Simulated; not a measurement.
## The vacancy V_Li in LiTaF6 (R-3) at charge 0

Aim: the structure, spin and electronic states of V_Li in LiTaF6 (R-3) with charge 0. The model is a cell of 64 host atoms with 1 Li taken out.

Program: an electronic-structure code. Level of theory: plane-wave PAW DFT, PBEsol and r2SCAN; relaxation and single points of a defect supercell. Results are calculated unless marked as measured.

### Step 1. The starting structure

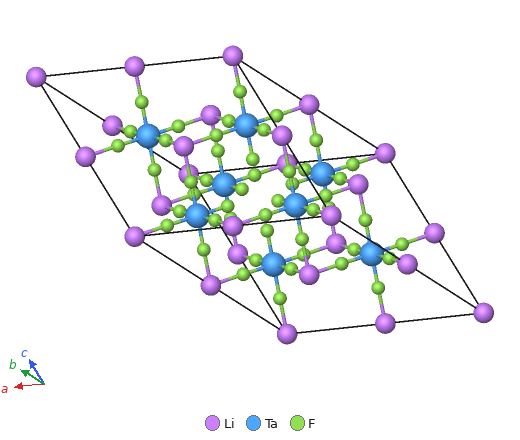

Start, viewed from a free direction; lithium purple, tantalum blue, fluorine green. Bonds to atoms that aren't drawn are left out. Some periodic images of atoms are drawn too.

The cell holds 63 atoms: 7 Li, 8 Ta and 48 F. Cell: a = 11.134 Å, b = 11.134 Å, c = 11.134 Å, α = 60.0°, β = 60.0°, γ = 60.0°. It derives from LiTaF6 (space group R-3). Nearest the centre at fractional (0.250, 0.750, 0.750): F30 at 2.03 Å, F31 at 2.03 Å, F28 at 2.03 Å, F29 at 2.03 Å, F26 at 2.03 Å, F27 at 2.03 Å, Ta49 at 3.94 Å, Ta2 at 3.94 Å.

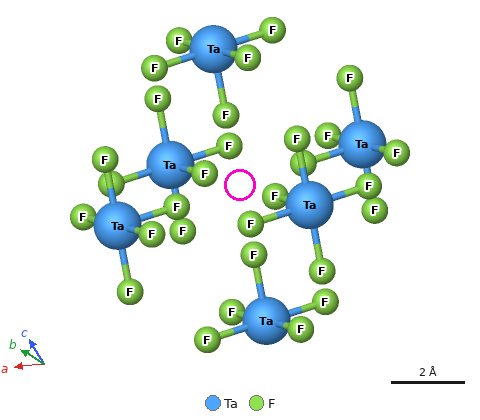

The atoms within 5 Å of the centre. A ring marks the centre wherever it is empty.

Structure file:

```xyz
63
Lattice="5.5634 3.2120 9.0934 -5.5634 3.2120 9.0934 0.0000 -6.4240 9.0934" Properties=species:S:1:pos:R:3 pbc="T T T"
Li    0.0000    0.0000    6.8200
Ta    0.0000    0.0000    0.0000
F     1.4170   -0.8578    7.9924
F    -1.4514   -0.7983    7.9924
F     0.0343    1.6561    7.9924
F    -1.4170    0.8578    5.6477
F     1.4514    0.7983    5.6477
F    -0.0343   -1.6561    5.6477
Li    0.0000   -3.2120   11.3667
Ta    0.0000   -3.2120    4.5467
F     1.4170   -4.0698   12.5391
F    -1.4514   -4.0103   12.5391
F     0.0343   -1.5559   12.5391
F    -1.4170   -2.3542   10.1944
F     1.4514   -2.4137   10.1944
F    -0.0343   -4.8681   10.1944
Li   -2.7817    1.6060   11.3667
Ta   -2.7817    1.6060    4.5467
F    -1.3646    0.7482   12.5391
F    -4.2331    0.8077   12.5391
F    -2.7474    3.2621   12.5391
F    -4.1987    2.4638   10.1944
F    -1.3303    2.4043   10.1944
F    -2.8160   -0.0501   10.1944
Ta   -2.7817   -1.6060    9.0934
F    -1.3646   -2.4638   17.0858
F    -4.2331   -2.4043   17.0858
F    -2.7474    0.0501   17.0858
F    -4.1987   -0.7482   14.7411
F    -1.3303   -0.8077   14.7411
F    -2.8160   -3.2621   14.7411
Li    2.7817    1.6060   11.3667
Ta    2.7817    1.6060    4.5467
F     4.1987    0.7482   12.5391
F     1.3303    0.8077   12.5391
F     2.8160    3.2621   12.5391
F     1.3646    2.4638   10.1944
F     4.2331    2.4043   10.1944
F     2.7474   -0.0501   10.1944
Li    2.7817   -1.6060   15.9134
Ta    2.7817   -1.6060    9.0934
F     4.1987   -2.4638   17.0858
F     1.3303   -2.4043   17.0858
F     2.8160    0.0501   17.0858
F     1.3646   -0.7482   14.7411
F     4.2331   -0.8077   14.7411
F     2.7474   -3.2621   14.7411
Li    0.0000    3.2120   15.9134
Ta    0.0000    3.2120    9.0934
F     1.4170    2.3542   17.0858
F    -1.4514    2.4137   17.0858
F     0.0343    4.8681   17.0858
F    -1.4170    4.0698   14.7411
F     1.4514    4.0103   14.7411
F    -0.0343    1.5559   14.7411
Li    0.0000    0.0000   20.4601
Ta    0.0000    0.0000   13.6401
F     1.4170   -0.8578   21.6325
F    -1.4514   -0.7983   21.6325
F     0.0343    1.6561   21.6325
F    -1.4170    0.8578   19.2878
F     1.4514    0.7983   19.2878
F    -0.0343   -1.6561   19.2878
```

The host's dielectric constants go in as inputs: 2.05 for the electrons alone, 6.02 with the ions, computed on the host (DFPT, PBEsol).

The cell's shortest repeat is 11.1 Å.

The total moment is held at 1 μB.

### Step 2. Geometry, PBEsol

Random displacements of about 0.05 Å break the site symmetry at the start, so that the relaxation can reach a distorted minimum if there is one. Forces are taken at the zone centre alone. The electron count is odd, so at least one spin is unpaired; this run locks the moment at 1 μB.

Input file q0_M1.relax/input.yaml:

```yaml
crystal:
  lattice:
    - [2.78168807, 1.60600837, 4.54669953]
    - [-2.78168807, 1.60600837, 4.54669953]
    - [0.0, -3.21201669, 4.54669955]
  atoms:
    - { symbol: Li, position: [0.5, 0.5, 0.5] }
    - { symbol: Ta, position: [0.0, 0.0, 0.0] }
    - { symbol: F, position: [0.75164076, 0.24222292, 0.76398312] }
    - { symbol: F, position: [0.24222292, 0.76398312, 0.75164076] }
    - { symbol: F, position: [0.76398312, 0.75164076, 0.24222292] }
    - { symbol: F, position: [0.24835924, 0.75777708, 0.23601688] }
    - { symbol: F, position: [0.75777708, 0.23601688, 0.24835924] }
    - { symbol: F, position: [0.23601688, 0.24835924, 0.75777708] }
  supercell: [2, 2, 2]
  defects: [{ vacancy: 24 }]
basis:
  ecutwfc: 420
  xc_grid: 2
hamiltonian:
  xc: pbesol
kpoints:
  mp_grid: { grid: [1, 1, 1] }
magnetization:
  spin_polarized: true
  initial_magnetization: 1
  spin_locking: { lock_magnetization: hard }
scf:
  occupations: { method: fixed }
  max_iter: 100
output:
  forces: true
  charged_corrections: { epsilon: 2.05, static_epsilon: 6.02 }
relax:
  f_tol: 0.02
  max_steps: 80
  random_displacement: { amplitude: 0.05, seed: 4429 }
checkpoint:
  write: "../q0_M1.relax.run"
  compress: false
  write_wavefunctions: true
  write_every: 100000
```

On the command line:

```
dft run input.yaml --threads 4 --pin off --max-ram 6594MiB --backend cpu --events-out ev --progress --plain --runs-dir out
```

Numbers of over 12 decimals in the logs are rounded to 6 here.

The program printed:

```text
[... repeated set-up lines and file paths are left out, and long positions are rounded to six places ...]
Engine: dft, aarch64-unknown-linux-gnu
Pseudopotentials: kind: paw
Pseudopotential: Li, paw, valence charge 3, recommended cutoff 420 eV (normal), Li.paw
Pseudopotential: Ta, paw, valence charge 13, recommended cutoff 420 eV (normal), Ta.paw
Pseudopotential: F, paw, valence charge 7, recommended cutoff 420 eV (normal), F.paw
Functional definition: PBEsol
  exchange = pbesol_x
  correlation = pbesol_c
Crystal: 63 atoms, lattice volume = 974.976 Å³
Basis set: ecut = 420 eV, 19063 PW (Γ), exchange–correlation on 150×150×150 points (8 copies of the dense FFT grid, shifted against one another)
Bands: 294, of which v1, the nominal top of the filled ones, is band 231 counted from 1 (230 counted from 0)
Symmetry: 1 space group operations
k-points: 1
Non-local potential: Li, projectors of the file, l = 0: 3, l = 1: 2, l = 2: 1
Non-local potential: Ta, projectors of the file, l = 0: 3, l = 1: 2, l = 2: 2, l = 3: 1
Non-local potential: F, projectors of the file, l = 0: 2, l = 1: 2, l = 2: 1
PAW form: soft (Blöchl's): semilocal exchange-correlation on the pseudo side does not see the compensation charge
PAW frozen core: Ta, regenerated for the run's functional, and the local potential with it (the file was generated under x = pbe(κ = 0.804, μ = 0.219515), c = pbe(β = 0.066725))
PAW frozen core: F, regenerated for the run's functional, and the local potential with it (the file was generated under x = pbe(κ = 0.804, μ = 0.219515), c = pbe(β = 0.066725))
PAW one-centre angular grid: Li, 110 points (default); XC on 64 Gauss nodes
PAW one-centre angular grid: Ta, 590 points (default); XC on 64 Gauss nodes
PAW one-centre angular grid: F, 110 points (default); XC on 64 Gauss nodes
Initial density: superposition of atomic densities (chi_scale 0.1, normalization cell, long waves kept (reshape's long-wave potential 0.24 eV rms))
Starting moments: Σ|m| = 1 μB on 63 of 63 sites
Initial wavefunctions: pseudopotential atomic-orbital guess
Functional: x = pbesol(κ = 0.804, μ = 0.123457), c = pbesol(β = 0.046)
SCF iter   1: F=—  HF=-118376.265252 eV  |F-HF|=—  |Δ(HF+E_count)|=         —  Δρ=4.19e-2 (↑3.62e-2 ↓4.19e-2)  dr2=8.33e1  dr2_m=5.44e-1  M=1.000 μB ∫|m|=1.090 μB  β_m=0.30  ethr=3.10e-3  ⟨swp⟩=5.0  Hψ=1768  notcnv=0  defer=112
preconditioner: auto → Resta (q_TF=auto, 2.408 Å⁻¹)  ε∞=3.6  [insulator: Δε(μ)=0.014 eV  Ē_g=14.480 eV  n_scr=258 (ndim 8)  ℏωp=23.3 eV  f_vac=0.210  ε∞_Penn≈3.6]
spin=Collinear: Resta preconditioning applied to the charge; magnetization (m = ρ↑ − ρ↓) channel mixes plain (no charge-response kernel on spin).
SCF iter   2: F=—  HF=-118362.844033 eV  |F-HF|=—  |Δ(HF+E_count)|=    1.34e1  Δρ=2.20e-2 (↑1.77e-2 ↓2.20e-2)  dr2=1.51e1  dr2_m=3.50e-1  M=1.000 μB ∫|m|=1.118 μB  β_m=0.35  ethr=3.10e-3  ⟨swp⟩=3.0  Hψ=1069  notcnv=0  defer=111
SCF iter   3: F=—  HF=-118360.369070 eV  |F-HF|=—  |Δ(HF+E_count)|=    2.47e0  Δρ=1.97e-2 (↑1.06e-2 ↓1.97e-2)  dr2=8.08e0  dr2_m=4.86e-1  M=1.000 μB ∫|m|=1.140 μB  β_m=0.37  ethr=3.10e-3  ⟨swp⟩=2.0  Hψ=923  notcnv=0  defer=116
SCF iter   4: F=—  HF=-118359.490097 eV  |F-HF|=—  |Δ(HF+E_count)|=   8.79e-1  Δρ=1.64e-2 (↑6.12e-3 ↓1.64e-2)  dr2=3.85e0  dr2_m=4.43e-1  M=1.000 μB ∫|m|=1.173 μB  β_m=0.38  ethr=1.75e-3  ⟨swp⟩=3.5  Hψ=1421  notcnv=0  defer=108
SCF iter   5: F=—  HF=-118359.280204 eV  |F-HF|=—  |Δ(HF+E_count)|=   2.10e-1  Δρ=1.91e-2 (↑4.25e-3 ↓1.91e-2)  dr2=4.72e0  dr2_m=6.55e-1  M=1.000 μB ∫|m|=1.189 μB  β_m=0.32  ethr=8.36e-4  ⟨swp⟩=2.0  Hψ=808  notcnv=0  defer=123
SCF iter   6: F=—  HF=-118358.978164 eV  |F-HF|=—  |Δ(HF+E_count)|=   3.02e-1  Δρ=9.70e-3 (↑2.48e-3 ↓9.70e-3)  dr2=1.07e0  dr2_m=2.06e-1  M=1.000 μB ∫|m|=1.175 μB  β_m=0.36  ethr=8.36e-4  ⟨swp⟩=2.0  Hψ=624  notcnv=0  defer=121
SCF iter   7: F=—  HF=-118359.075112 eV  |F-HF|=—  |Δ(HF+E_count)|=   9.69e-2  Δρ=1.35e-2 (↑2.02e-3 ↓1.35e-2)  dr2=2.16e0  dr2_m=3.62e-1  M=1.000 μB ∫|m|=1.191 μB  β_m=0.32  ethr=2.33e-4  ⟨swp⟩=2.0  Hψ=530  notcnv=0  defer=122
SCF iter   8: F=—  HF=-118359.028572 eV  |F-HF|=—  |Δ(HF+E_count)|=   4.65e-2  Δρ=1.20e-2 (↑1.27e-3 ↓1.20e-2)  dr2=1.19e0  dr2_m=3.07e-1  M=1.000 μB ∫|m|=1.182 μB  β_m=0.41  ethr=2.33e-4  ⟨swp⟩=2.0  Hψ=493  notcnv=0  defer=122
SCF iter   9: F=—  HF=-118359.033066 eV  |F-HF|=—  |Δ(HF+E_count)|=   4.49e-3  Δρ=1.03e-2 (↑1.18e-3 ↓1.03e-2)  dr2=1.02e0  dr2_m=2.29e-1  M=1.000 μB ∫|m|=1.190 μB  β_m=0.40  ethr=2.33e-4  ⟨swp⟩=1.5  Hψ=487  notcnv=0  defer=117
SCF iter  10: F=—  HF=-118359.080210 eV  |F-HF|=—  |Δ(HF+E_count)|=   4.71e-2  Δρ=1.26e-2 (↑1.61e-3 ↓1.26e-2)  dr2=1.92e0  dr2_m=3.23e-1  M=1.000 μB ∫|m|=1.190 μB  β_m=0.31  ethr=2.22e-4  ⟨swp⟩=2.0  Hψ=582  notcnv=0  defer=114
SCF iter  11: F=—  HF=-118359.051352 eV  |F-HF|=—  |Δ(HF+E_count)|=   2.89e-2  Δρ=8.19e-3 (↑1.28e-3 ↓8.19e-3)  dr2=6.00e-1  dr2_m=1.47e-1  M=1.000 μB ∫|m|=1.176 μB  β_m=0.30  ethr=2.22e-4  ⟨swp⟩=1.5  Hψ=547  notcnv=0  defer=109
SCF iter  12: F=—  HF=-118359.054812 eV  |F-HF|=—  |Δ(HF+E_count)|=   3.46e-3  Δρ=9.29e-3 (↑8.41e-4 ↓9.29e-3)  dr2=8.28e-1  dr2_m=1.89e-1  M=1.000 μB ∫|m|=1.181 μB  β_m=0.27  ethr=1.30e-4  ⟨swp⟩=1.5  Hψ=490  notcnv=0  defer=112
SCF iter  13: F=—  HF=-118359.052562 eV  |F-HF|=—  |Δ(HF+E_count)|=   2.25e-3  Δρ=7.91e-3 (↑3.69e-4 ↓7.91e-3)  dr2=4.90e-1  dr2_m=1.38e-1  M=1.000 μB ∫|m|=1.171 μB  β_m=0.39  ethr=1.30e-4  ⟨swp⟩=1.5  Hψ=490  notcnv=0  defer=106
SCF iter  14: F=—  HF=-118359.060312 eV  |F-HF|=—  |Δ(HF+E_count)|=   7.75e-3  Δρ=7.76e-3 (↑3.46e-4 ↓7.76e-3)  dr2=4.90e-1  dr2_m=1.33e-1  M=1.000 μB ∫|m|=1.182 μB  β_m=0.30  ethr=1.06e-4  ⟨swp⟩=1.5  Hψ=490  notcnv=0  defer=103
SCF iter  15: F=—  HF=-118359.062162 eV  |F-HF|=—  |Δ(HF+E_count)|=   1.85e-3  Δρ=8.98e-3 (↑2.73e-4 ↓8.98e-3)  dr2=8.42e-1  dr2_m=1.78e-1  M=1.000 μB ∫|m|=1.190 μB  β_m=0.24  ethr=1.06e-4  ⟨swp⟩=1.0  Hψ=489  notcnv=0  defer=102
SCF iter  16: F=—  HF=-118359.055742 eV  |F-HF|=—  |Δ(HF+E_count)|=   6.42e-3  Δρ=6.84e-3 (↑2.54e-4 ↓6.84e-3)  dr2=3.92e-1  dr2_m=1.04e-1  M=1.000 μB ∫|m|=1.171 μB  β_m=0.20  ethr=1.06e-4  ⟨swp⟩=1.0  Hψ=489  notcnv=0  defer=102
SCF iter  17: F=—  HF=-118359.055216 eV  |F-HF|=—  |Δ(HF+E_count)|=   5.26e-4  Δρ=4.19e-3 (↑1.88e-4 ↓4.19e-3)  dr2=1.24e-1  dr2_m=3.96e-2  M=1.000 μB ∫|m|=1.157 μB  β_m=0.13  ethr=8.50e-5  ⟨swp⟩=1.0  Hψ=489  notcnv=0  defer=100
SCF iter  18: F=—  HF=-118359.056167 eV  |F-HF|=—  |Δ(HF+E_count)|=   9.50e-4  Δρ=6.01e-3 (↑1.70e-4 ↓6.01e-3)  dr2=2.93e-1  dr2_m=8.09e-2  M=1.000 μB ∫|m|=1.165 μB  β_m=0.05  ethr=2.70e-5  ⟨swp⟩=1.0  Hψ=489  notcnv=0  defer=103  recentre
[...]
SCF iter  53: F=—  HF=-118360.049806 eV  |F-HF|=—  |Δ(HF+E_count)|=   1.13e-7  Δρ=3.59e-5 (↑9.47e-7 ↓3.59e-5)  dr2=1.12e-5  dr2_m=2.84e-6  M=1.000 μB ∫|m|=1.157 μB  β_m=0.29  ethr=4.98e-10  ⟨swp⟩=1.5  Hψ=492  notcnv=0  defer=97  recentre
SCF iter  54: F=—  HF=-118360.049806 eV  |F-HF|=—  |Δ(HF+E_count)|=   4.49e-8  Δρ=2.13e-5 (↑6.73e-7 ↓2.13e-5)  dr2=3.45e-6  dr2_m=1.03e-6  M=1.000 μB ∫|m|=1.157 μB  β_m=0.17  ethr=4.98e-10  ⟨swp⟩=1.5  Hψ=519  notcnv=0  defer=97
SCF iter  55: F=—  HF=-118360.049806 eV  |F-HF|=—  |Δ(HF+E_count)|=   1.16e-9  Δρ=5.85e-6 (↑3.46e-7 ↓5.85e-6)  dr2=2.85e-7  dr2_m=7.31e-8  M=1.000 μB ∫|m|=1.157 μB  β_m=0.18  ethr=4.98e-10  ⟨swp⟩=1.0  Hψ=491  notcnv=0  defer=97
iter 56 did not close the SCF: its close was put off for a magnetic moment that had not settled (scf_convergence_deferred on its scf_iter line)
SCF iter  56: F=-118360.049806 eV  HF=-118360.049806 eV  |F-HF|=7.61e-9  |Δ(HF+E_count)|=   2.71e-9  Δρ=1.91e-6 (↑2.73e-7 ↓1.91e-6)  dr2=1.99e-8  dr2_m=8.15e-9  M=1.000 μB ∫|m|=1.157 μB  β_m=0.28  ethr=2.17e-11  ⟨swp⟩=1.5  Hψ=1235  notcnv=0
iter 57 did not close the SCF: its close was put off for a magnetic moment that had not settled (scf_convergence_deferred on its scf_iter line)
SCF iter  57: F=-118360.049806 eV  HF=-118360.049806 eV  |F-HF|=2.99e-8  |Δ(HF+E_count)|=   3.59e-9  Δρ=2.01e-6 (↑1.48e-7 ↓2.01e-6)  dr2=3.71e-8  dr2_m=9.54e-9  M=1.000 μB ∫|m|=1.157 μB  β_m=0.33  ethr=4.33e-12  ⟨swp⟩=1.0  Hψ=1248  notcnv=0
iter 58 did not close the SCF: its close was put off for a magnetic moment that had not settled (scf_convergence_deferred on its scf_iter line)
SCF iter  58: F=-118360.049806 eV  HF=-118360.049806 eV  |F-HF|=5.21e-8  |Δ(HF+E_count)|=  6.98e-10  Δρ=2.61e-6 (↑8.95e-8 ↓2.61e-6)  dr2=6.22e-8  dr2_m=1.54e-8  M=1.000 μB ∫|m|=1.157 μB  β_m=0.42  ethr=4.33e-12  ⟨swp⟩=1.0  Hψ=1087  notcnv=0
iter 59 did not close the SCF: its close was put off for a magnetic moment that had not settled (scf_convergence_deferred on its scf_iter line)
SCF iter  59: F=-118360.049806 eV  HF=-118360.049806 eV  |F-HF|=2.46e-9  |Δ(HF+E_count)|=  1.46e-11  Δρ=5.44e-7 (↑7.14e-8 ↓5.44e-7)  dr2=3.06e-9  dr2_m=6.84e-10  M=1.000 μB ∫|m|=1.157 μB  β_m=0.41  ethr=4.33e-12  ⟨swp⟩=1.0  Hψ=1087  notcnv=0
iter 60 did not close the SCF: its close was put off for a magnetic moment that had not settled (scf_convergence_deferred on its scf_iter line)
SCF iter  60: F=-118360.049806 eV  HF=-118360.049806 eV  |F-HF|=5.76e-9  |Δ(HF+E_count)|=  8.73e-11  Δρ=8.70e-7 (↑3.43e-8 ↓8.70e-7)  dr2=6.86e-9  dr2_m=1.70e-9  M=1.000 μB ∫|m|=1.157 μB  β_m=0.42  ethr=1.00e-12  ⟨swp⟩=1.0  Hψ=1087  notcnv=0  recentre
iter 61 did not close the SCF: its close was put off for a magnetic moment that had not settled (scf_convergence_deferred on its scf_iter line)
SCF iter  61: F=-118360.049806 eV  HF=-118360.049806 eV  |F-HF|=2.15e-9  |Δ(HF+E_count)|=  2.91e-11  Δρ=5.19e-7 (↑3.12e-8 ↓5.19e-7)  dr2=2.54e-9  dr2_m=5.89e-10  M=1.000 μB ∫|m|=1.157 μB  β_m=0.32  ethr=1.00e-12  ⟨swp⟩=1.0  Hψ=1087  notcnv=0
iter 62 did not close the SCF: its close was put off for a magnetic moment that had not settled (scf_convergence_deferred on its scf_iter line)
SCF iter  62: F=-118360.049806 eV  HF=-118360.049806 eV  |F-HF|=3.14e-9  |Δ(HF+E_count)|=  2.91e-11  Δρ=6.38e-7 (↑1.93e-8 ↓6.38e-7)  dr2=3.74e-9  dr2_m=9.12e-10  M=1.000 μB ∫|m|=1.157 μB  β_m=0.23  ethr=1.00e-12  ⟨swp⟩=1.0  Hψ=1087  notcnv=0
SCF iter  63: F=-118360.049806 eV  HF=-118360.049806 eV  |F-HF|=1.66e-9  |Δ(HF+E_count)|=    0.00e0  Δρ=4.48e-7 (↑9.98e-9 ↓4.48e-7)  dr2=1.89e-9  dr2_m=4.43e-10  M=1.000 μB ∫|m|=1.157 μB  ethr=1.00e-12  ⟨swp⟩=1.0  Hψ=1087  notcnv=0
SCF 5 converged in 63 iterations: F = -118360.049806 eV  dr2 = 1.89e-9
relax step   5: F+E_penalty+E_count = -118360.04980613 eV  Δ(F+E_penalty+E_count) = -1.101e-3 eV  max|allowed force component| = 7.463e-3 eV/Å  Δτ_max = 0.0221 Å  (63 SCF iters, accepted)
NSCF: frozen V_eff on 1 k-points
the band table was solved once a step of the walk had ended and its energy, with any forces and stress, was formed, with the checks that follow a solve (2497 applications of the Hamiltonian). They found nothing against the state; [...]
SCF converged after 63 iterations
Stability checked in part: among states of this total moment the steps that led to this state did not find it unstable. No probe was made; neither looks for a lower state of another moment (fixed_total_moment; see scf.lower_state_search)
Magnetization: 1.0000 μB (231.0000 up, 230.0000 down)
Absolute magnetization: 1.1584 μB (∫|ρ↑−ρ↓|, with the PAW one-centre terms)
Spin contamination: 0.0005 ħ² per cell (⟨S²⟩ above its minimum at these occupations)
Per-site moments (μB) at R_I (Å): [(-0.000113083, 0.834577), (-0.00309457, 0.770183), (0.018730, 0.788122), [... 60 left out ...]
Free energy (F): -118360.049806 eV
Harris-Foulkes:  -118360.049806 eV  (|F-HF|=1.66e-9)
Internal energy: -118360.049806 eV  (E = F + TS)
E sigma→0 (E₀):  -118360.049806 eV
Fermi energy:    -1.023416 (↑ -1.093752, ↓ -1.023416) eV
--- Per-component energies (eV) ---
  E_band       = -6034.814777
  E_kinetic    = 12901.283958
  E_local      = -47672.412420  (includes V_loc(G=0)·N_el)
  E_nonlocal   = 3444.146380
  E_hartree    = 17997.936532
  E_xc         = -5548.543088
  E_vxc        = -6544.709723  (∫ρ·V_xc dr)
  E_paw        = -75611.216452  (= ΣΔE_a)
  E_vpaw       = -4159.095195  (= ΣTr[D̂ρ^β])
  E_aug_tail   = 0.099131  (compensation charges beyond the density's cutoff)
  E_ewald      = -23875.090265
  E_core_change = 3.746418  (= ΣΔE_core)
  E_smearing   = -0.000000  (= −TS)
  E_closure    = -0.000000  (closes the sum)
  Σ components = -118360.049806   (vs F -118360.049806, Δ=0.00e0)
--- Forces (eV/Å), atoms counted from 1 ---
  atom   1  Li     0.00039010     0.00039729    -0.00048123
  atom   2  Ta     0.00449973     0.00143834     0.00192550
  [... 23 atoms left out ...]
  atom  26  F     -0.00077313    -0.00198849    -0.00173736
  atom  27  F     -0.00229039    -0.00064463     0.00096225
  atom  28  F      0.00262836    -0.00116562    -0.00076619
  atom  29  F      0.00106295     0.00205109     0.00164225
  atom  30  F      0.00170097    -0.00028914    -0.00155226
  atom  31  F     -0.00230017     0.00263492     0.00059226
  [... 9 atoms left out ...]
  atom  41  Ta     0.00109749     0.00266613     0.00343138
  [... 7 atoms left out ...]
  atom  49  Ta    -0.00100500     0.00033779     0.00279836
  [... 7 atoms left out ...]
  atom  57  Ta    -0.00536166     0.00072123     0.00027673
  [... 6 atoms left out ...]
  max |Σ_I F_I| component: 8.77e-6 eV/Å
--- Band table (eV) ---
  k-point 0 ↑: bands = ["-67.2332", "-67.2316", "-67.1707", "-67.1707", [... 286 left out ...] "12.2342", "12.2358", "12.2395", "12.3819"]
  k-point 0 ↓: bands = ["-67.2332", "-67.2316", "-67.1742", "-67.1742", [... 286 left out ...] "12.2436", "12.2455", "12.2478", "12.3908"]
--- Relaxed structure (5 steps of the walk, 5 accepted, 0 SCFs on fresh bases) ---
  F+E_penalty+E_count = -118360.04980613 eV   max|allowed force component| = 7.463e-3 eV/Å
  atoms:
    - { symbol: Li, position: [0.249730, 0.251013, 0.249155] }
    - { symbol: Ta, position: [0.000196, 0.001122, -0.001577] }
    [... 23 atoms left out ...]
    - { symbol: F, position: [0.373153, 0.617424, 0.888482] }
    - { symbol: F, position: [0.121280, 0.889612, 0.872928] }
    - { symbol: F, position: [0.391507, 0.872180, 0.617717] }
    - { symbol: F, position: [0.126167, 0.884701, 0.609869] }
    - { symbol: F, position: [0.378500, 0.612286, 0.625315] }
    - { symbol: F, position: [0.107944, 0.629846, 0.880550] }
    [... 9 atoms left out ...]
    - { symbol: Ta, position: [0.500166, 0.000280, 0.499205] }
    [... 7 atoms left out ...]
    - { symbol: Ta, position: [0.499186, 0.500986, -0.000586] }
    [... 7 atoms left out ...]
    - { symbol: Ta, position: [0.499453, 0.500815, 0.499778] }
    [... 6 atoms left out ...]
```

Run time: 5 min. Hardware: 4 threads of Arm Neoverse V2, shared host; peak memory 1.9 GiB; 20 min of CPU time.

(Continued in part 2 of 2.)

[Logs are printed without paths, hosts, clocks, repeated set-up lines and the standing remarks that a program may print on its own settings, such as how far it seeks lower states.]

[Hosts, paths, dates, database ids (printed as entryN), source tags and the programs' standing remarks are cut or masked in the printed files.]

[A defect's name tells the site on which it was built; relaxed atoms can leave that site.]

[For some hosts the program warned that the k-mesh of the response run may be too coarse for force constants and the static dielectric constant; such warnings are not shown here.]
